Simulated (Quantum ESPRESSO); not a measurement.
# How AgBr absorbs and reflects light, part 3 of 3

Wanted: where AgBr starts to absorb, how strongly, and its refractive index. The cell comes from an older database entry, whose edges can differ from later determinations, mostly by under a per cent.

Quantum ESPRESSO 7.5; DFT, PBE, plane waves with norm-conserving potentials (PseudoDojo), scalar-relativistic, independent-particle optical response without local fields and without the non-local commutator.

So far. Step 2 (Ground state): There is a gap, 0.75 eV on this mesh (points off the mesh can give less), so no carriers' term is needed.

The database entry behind the starting cell differs from later determinations by our own check (about 0.6 % short of the room-temperature cell), so it need not match the best structure at ambient conditions.

**5. Dielectric function**

The spectrum is a sum over vertical transitions between filled and empty bands at the fixed density, so many empty bands are needed.

This step: DFT, PBE, plane waves with norm-conserving potentials (PseudoDojo), scalar-relativistic, independent-particle optical response without local fields and without the non-local commutator (Quantum ESPRESSO 7.5).

epsilon.in reads:

```
&inputpp
  prefix = 'x'
  outdir = './tmp'
  calculation = 'eps'
/
&energy_grid
  smeartype = 'gauss'
  intersmear = 0.2
  wmin = 0.0
  wmax = 22
  nw = 500
/
```

On the command line:

```sh
mpirun -n 4 epsilon.x -nk 4 -in epsilon.in
```

The program printed:

```text
[banner, memory and clock lines left out]

     Broadcasting variables...

     IMPORTANT: XC functional enforced from input :
     Exchange-correlation= PBE
                           (   1   4   3   4   0   0   0)
     Any further DFT definition will be discarded

     G-vector sticks info

     Fermi energy [eV] is:  8.24398
     The system is a dielectric...
     metallic system: redefining wmin =     0.000000

     Performing eps calculation...

     xx,yy,zz plasmon frequences [eV] are:    17.136489497   17.136489099   17.136489057
```

The job ended after 2.9 s (4 MPI ranks of Arm Neoverse V2, shared host; peak memory 0.05 GiB; 8.6 s of CPU time).

Numbers from this step:

- electronic dielectric constant ε∞, mean over x, y and z (by symmetry where fewer were run): 6.358
- main peak of Im epsilon, first axis: 4.407 eV

Some rows of epsi_x.dat:

```text
# energy grid [eV]     epsi_x  epsi_y  epsi_z
#
    0.176352705    0.007268120    0.007268120    0.007268120
    1.234468938    0.062011164    0.062011160    0.062011160
    2.292585170    0.276886032    0.276886024    0.276886023
    3.350701403    3.217091386    3.217091376    3.217091374
    4.408817635   13.538461956   13.538461942   13.538461940
    5.466933868    4.436598750    4.436598732    4.436598730
    6.525050100    3.711531502    3.711531480    3.711531478
    7.583166333    5.462670480    5.462670454    5.462670451
    8.641282565    4.394684135    4.394684105    4.394684101
    9.699398798    4.159544690    4.159544653    4.159544649
   10.757515030    2.999454556    2.999454515    2.999454510
   11.815631263    2.144230031    2.144229983    2.144229978
   12.873747495    1.285567886    1.285567831    1.285567824
   13.931863727    1.008508451    1.008508388    1.008508380
   14.989979960    1.169894497    1.169894425    1.169894416
   16.048096192    0.989916614    0.989916530    0.989916520
   17.106212425    0.926062716    0.926062620    0.926062609
   18.164328657    0.963184596    0.963184483    0.963184471
   19.222444890    0.728016080    0.728015948    0.728015934
   20.280561122    0.695581697    0.695581541    0.695581526
   21.338677355    0.526396181    0.526395995    0.526395979
```

The Im ε, any direction has structure finer than the step of the table below, so its rows give means over 2 eV, whole bins alone (the curve runs from 0 to 22 eV). Peaks (eV: height): 4.4: 13.5, 4.8: 11.2, 6.3: 5.91, 7.9: 5.67.

Values under the direct gap are tails of Lorentzian lines. Table of Im ε, any direction by photon energy; means over each step:

```tsv
photon energy (eV)	Im ε, any direction
2	0.518
4	7.10
6	4.67
8	4.66
10	3.80
12	2.07
14	1.05
16	1.05
18	1.01
20	0.777
```

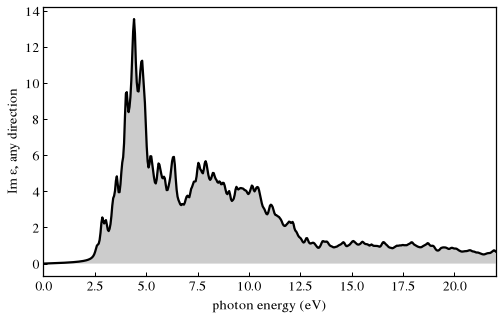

Im ε, any direction against photon energy.

Re ε, any direction against photon energy:

```tsv
photon energy (eV)	Re ε, any direction
0	6.36
2	7.47
4	11.0
6	1.73
8	0.735
10	0.140
12	-0.914
14	-0.156
16	0.156
18	0.165
20	0.169
22	0.225
```

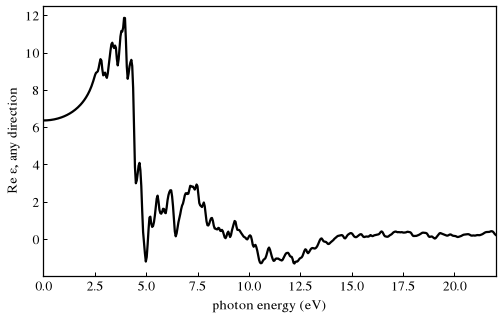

Re ε, any direction against photon energy.

The loss function −Im 1/ε at q → 0, any direction has structure finer than the step of the table below, so its rows give means over 1 eV, whole bins alone (the curve runs from 0 to 22 eV). Peaks (eV: height): 13.4: 1.10, 14.2: 1.11, 16.0: 0.982, 16.8: 1.07, 19.1: 1.32, 21.3: 1.56.

Values under the direct gap are tails of Lorentzian lines. The loss function −Im 1/ε at q → 0, any direction by energy loss; means over each step:

```tsv
energy loss (eV)	loss function −Im 1/ε at q → 0, any direction
1	0.00110
2	0.00331
3	0.0221
4	0.0471
5	0.137
6	0.182
7	0.199
8	0.187
9	0.243
10	0.242
11	0.302
12	0.384
13	0.728
14	0.938
15	0.878
16	0.927
17	0.935
18	0.910
19	1.04
20	1.20
21	1.39
```

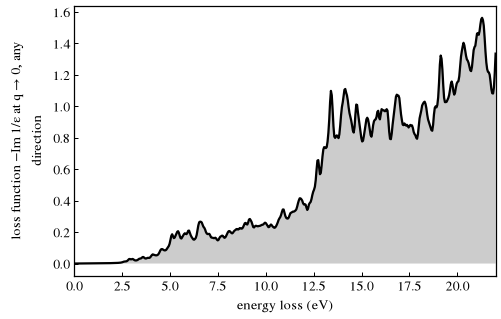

Loss function −Im 1/ε at q → 0, any direction, plotted against energy loss.

Table of refractive index n and extinction k by photon energy:

```tsv
photon energy (eV)	n	k
0	2.52	0
2	2.73	0.0292
4	3.56	1.28
6	1.75	1.16
8	1.71	1.48
10	1.42	1.37
12	0.883	1.30
14	0.640	0.752
16	0.775	0.666
18	0.800	0.689
20	0.714	0.584
22	0.684	0.493
```

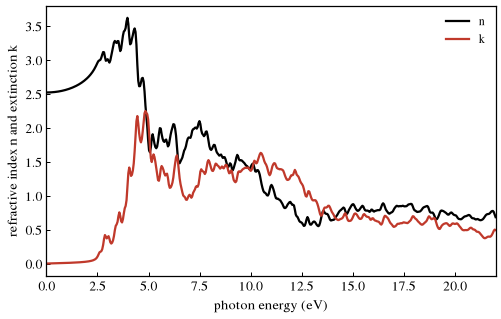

Refractive index n and extinction k against photon energy.

The reflectivity at normal incidence, any direction has structure finer than the step of the table below, so its rows give means over 1 eV, whole bins alone (the curve runs from 0 to 22 eV). Peaks (eV: height): 4.4: 42.0, 4.8: 42.3, 6.4: 30.8, 10.6: 36.4, 11.6: 35.8, 12.4: 40.5, 12.9: 34.7.

The reflectivity at normal incidence, any direction by photon energy; means over each step:

```tsv
photon energy (eV)	reflectivity at normal incidence, any direction (%)
1	19.3
2	21.8
3	26.6
4	34.5
5	34.5
6	25.4
7	20.0
8	26.9
9	25.7
10	28.6
11	33.4
12	35.3
13	30.7
14	18.3
15	13.5
16	12.9
17	11.3
18	11.5
19	12.7
20	12.5
21	10.9
```

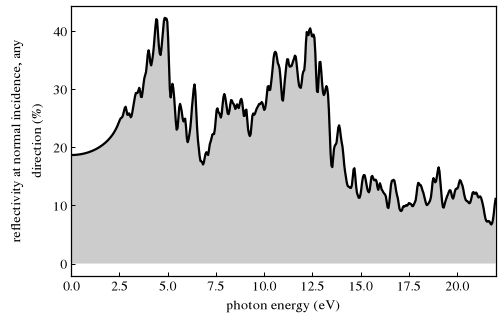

Reflectivity at normal incidence, any direction, plotted against photon energy.

From ε follow the optical constants at some laser and lamp lines:

```tsv
wavelength (nm)	n	k	R (%)	1/α
1550	2.55	0.007	19.0	18 µm
800	2.63	0.017	20.2	3.8 µm
633	2.72	0.028	21.4	1.8 µm
450	3.10	0.242	26.5	148 nm
405	2.98	0.386	25.4	83 nm
365	3.26	0.556	29.4	52 nm
308	3.48	1.358	36.5	18 nm
```

Below the direct gap, k and the depth come from the tails of the Lorentzian lines, not from transitions.

Rows near the edge hang on the gap, which this functional as a rule makes too small, and phonon-assisted absorption is left out.

**6. What came out**

```json
{
  "electronic dielectric constant ε∞, mean over x, y and z (by symmetry where fewer were run) (independent particles)": "6.36",
  "main peak of Im epsilon, first axis": "4.41 eV"
}
```

At this level (PBE, independent particles) AgBr has ε∞ = 6.36 and n = 2.55 at 1550 nm, and Im ε peaks at 4.4 eV. Distinct maxima of Im ε, read by a parabola through the highest points, lie at 4.04 eV (9.6), 4.41 eV (14), 4.79 eV (11) and 5.22 eV (6.0). Excitons and phonon-assisted transitions are missing, and so are local fields; PBE gaps are as a rule too small, which pulls the onset down and ε∞ up. epsilon.x leaves out the commutator of the non-local potential, so its intensities are off, as a rule too high. The sum runs over mesh points, so small or evenly spaced maxima can still be ripples of the mesh.

[Machine, clock, banner and «Message from routine» lines are left out of the logs.]

[Logs are printed without paths, hosts, clocks, repeated set-up lines and the standing remarks that a program may print on its own settings, such as how far it seeks lower states.]

[Hosts, paths, dates, database ids (printed as entryN), source tags and the programs' standing remarks are cut or masked in the printed files.]
